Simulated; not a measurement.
# How AlP expands on heating

AlP, cubic, space group F4̄3m (No. 216); a = 5.434 Å. Computed with LDA phonons from the program in the quasi-harmonic approximation.

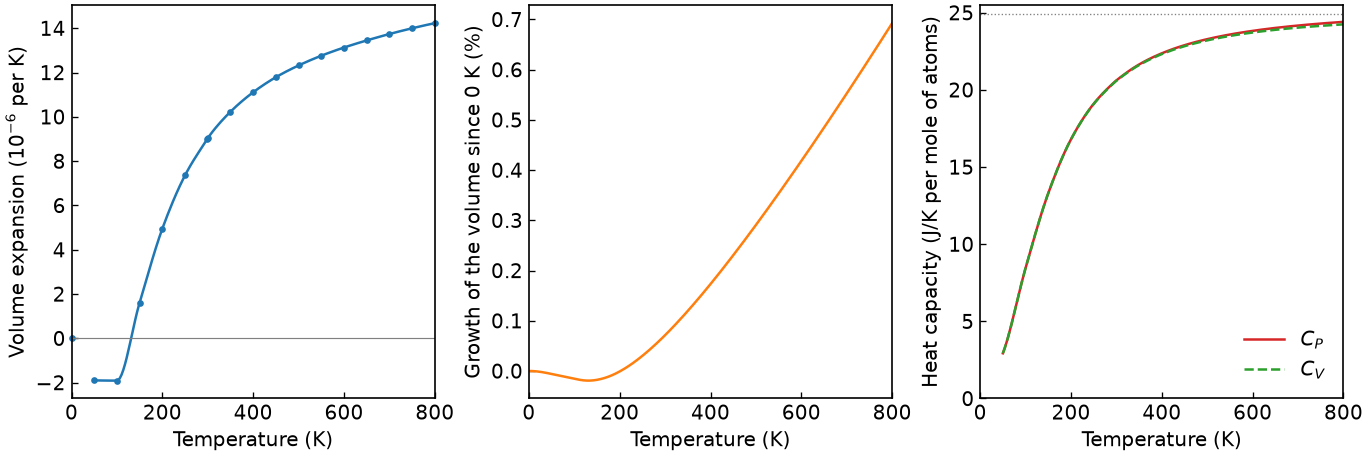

At 300 K the volume grows by 9.0 × 10⁻⁶ per kelvin, which is 3.0 × 10⁻⁶ for a length. Below about 130 K the coefficient is negative: there the crystal contracts as it warms. From 0 to 800 K the volume grows by 0.69 % in all. At 800 K the heat capacity at constant pressure exceeds that at constant volume by 0.2 J/K per mole of atoms. The quasi-harmonic approximation behind this lets the phonons depend on the volume and on nothing else, which fails near melting.

The run (DFPT phonons and thermal expansion, LDA, AlP, 2 atoms, k-mesh 8×8×8, cutoff 487.2 eV, q-mesh 4×4×4) took 2.7 min on 4 threads of Arm Neoverse V2, shared host.
